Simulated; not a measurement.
# CrClO seen along its three axes

CrClO in the orthorhombic space group Pmmn, a = 3.162 Å, b = 3.834 Å and c = 8.085 Å. Cell and atoms were relaxed with PBEsol.

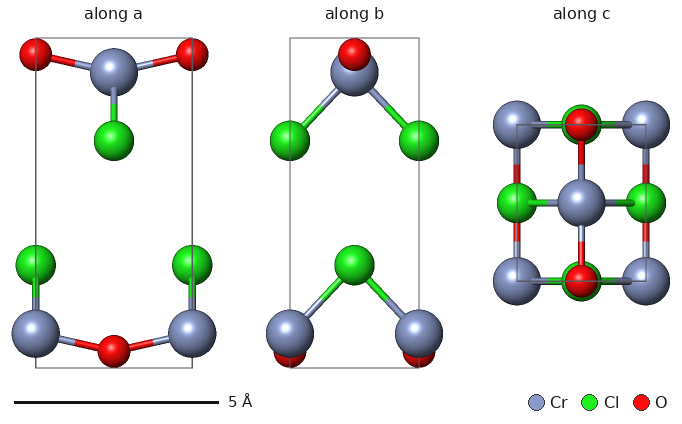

All three outlines are rectangles: b and c (3.83 by 8.09 Å) down a, a and c (3.16 by 8.09 Å) down b and a and b (3.16 by 3.83 Å) down c.

Atoms that lie behind one another merge in such a view: the 13 balls drawn show at 9 places down a, 9 places down b and 9 places down c.

The run (cell relaxation, PBEsol, spin-polarised, CrClO, 6 atoms, k-mesh 8×7×4, cutoff 420 eV) took 46 s on 4 threads of Arm Neoverse V1, shared host.
